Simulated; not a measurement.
Single-point calculation of C₆H₁₅NbO₃Se

System: C₆H₁₅NbO₃Se (NbSe(OEt)3).
Method: RKS PBE0-d3bjatm/def2-TZVP.

The geometry comes from this level: r2SCAN-D4/def2-SVP.

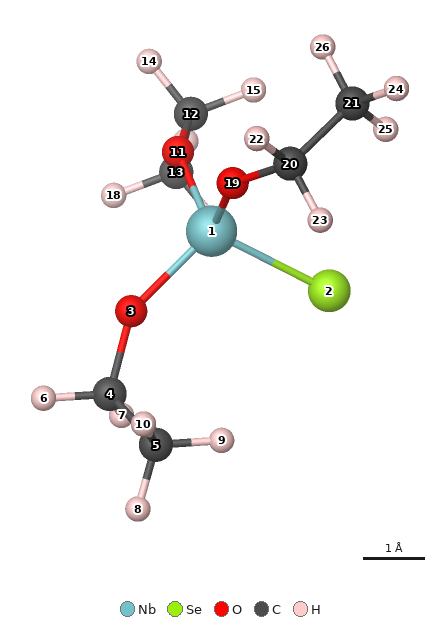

Figure 1. The structure (ball-and-stick view, seen at an oblique angle; atoms are numbered from 1 in the order of the input). Sticks mark near contacts. Bond lengths as drawn: C–C 1.52 Å, C–H 1.10 to 1.11 Å, C–O 1.41 Å, Nb–O 1.88 Å and Nb–Se 2.31 Å.

Input
```yaml
crystal:
  periodic: [false, false, false]
  atoms:
    - {symbol: Nb, position_ang: [-0.001439, -0.009218, -0.101934]}
    - {symbol: Se, position_ang: [0.058868, -0.031181, 2.208223]}
    - {symbol: O, position_ang: [1.527117, 0.870348, -0.745586]}
    - {symbol: C, position_ang: [2.754053, 1.511702, -0.459976]}
    - {symbol: C, position_ang: [3.747219, 0.551176, 0.162169]}
    - {symbol: H, position_ang: [3.142708, 1.921167, -1.409751]}
    - {symbol: H, position_ang: [2.560882, 2.364909, 0.216277]}
    - {symbol: H, position_ang: [4.699272, 1.064515, 0.370162]}
    - {symbol: H, position_ang: [3.352226, 0.153798, 1.110481]}
    - {symbol: H, position_ang: [3.949073, -0.292864, -0.515845]}
    - {symbol: O, position_ang: [-1.548381, 0.898719, -0.657107]}
    - {symbol: C, position_ang: [-2.692309, 1.642849, -0.287513]}
    - {symbol: C, position_ang: [-2.309463, 2.981773, 0.309836]}
    - {symbol: H, position_ang: [-3.307791, 1.777162, -1.195184]}
    - {symbol: H, position_ang: [-3.285281, 1.049890, 0.433167]}
    - {symbol: H, position_ang: [-3.211012, 3.553022, 0.581987]}
    - {symbol: H, position_ang: [-1.703824, 2.835713, 1.218246]}
    - {symbol: H, position_ang: [-1.726021, 3.576613, -0.410292]}
    - {symbol: O, position_ang: [-0.035640, -1.779404, -0.726819]}
    - {symbol: C, position_ang: [-0.094596, -3.156854, -0.414186]}
    - {symbol: C, position_ang: [-1.417689, -3.520178, 0.228849]}
    - {symbol: H, position_ang: [0.053919, -3.716782, -1.355025]}
    - {symbol: H, position_ang: [0.746957, -3.405708, 0.258466]}
    - {symbol: H, position_ang: [-1.451141, -4.597294, 0.456623]}
    - {symbol: H, position_ang: [-1.551706, -2.962189, 1.169066]}
    - {symbol: H, position_ang: [-2.256001, -3.281694, -0.444341]}
basis:
  gaussian: {orbitals: def2-TZVP, nuclear_model: gaussian}
hamiltonian: {xc: {name: PBE0}, dispersion: d3bjatm}
scf: {omitted_lower_state_checks: [starts]}
```

Run as:
```bash
dft run in.yaml --threads 4 --pin off --events-out ev --progress --plain --max-ram 6963MiB
```

Output
```
Functional definition: PBE0
  name "PBE0"
  cite "Adamo & Barone, J. Chem. Phys. 110, 6158 (1999) doi:10.1063/1.478522"
  cite "Perdew, Burke & Ernzerhof, Phys. Rev. Lett. 77, 3865 (1996) doi:10.1103/PhysRevLett.77.3865"
  parent pbe
  parameter a = 0.25
  parameter kappa = 0.804
  parameter beta = 0.06672455060314922
  exchange = (1 - a)*pbe_x(kappa = kappa, mu = beta*pi^2/3) + a*exact_x
  correlation = pbe_c(beta = beta)
these checks for a lower state are left out or cut short: starts
2976 factors; their error is unknown
mean field evaluation 1: about -79472.9724 eV, gradient 1.1e2 eV
mean field evaluation 2: about -79397.3826 eV, gradient 2.3e2 eV
mean field evaluation 4: about -79493.1068 eV, gradient 3.3e1 eV
mean field evaluation 8: about -79495.8384 eV, gradient 2.6e-1 eV
mean field evaluation 16: about -79496.2515 eV, gradient 1.7e-3 eV
mean field -79496.25149769 eV, -2921.4333580455 hartree, gradient 8.3e-5 eV, S^2 0.000000; 0 other end points of the search recorded, 0 dependent functions left out
reference -79496.25155725 eV, -2921.4333602342 hartree; 61, 61 occupied and 396, 396 virtual orbitals, 2976 factors
Total energy: -79496.89180553 eV, -2921.4568889246 hartree
Checks for a lower state left out: starts
```

Summary

| quantity | value |
| --- | --- |
| outcome | converged |
| total energy | −79496.8918 eV |
| mean-field energy | −79496.2516 eV |
| dispersion energy | −0.6402 eV |
| SCF solution under orbital rotations | stable |
| hardware | 4 threads of Arm Neoverse V2, 23 GiB of memory available, shared host |
| wall time | 22 s (CPU time 83 s) |
| peak memory | 1.7 GiB |
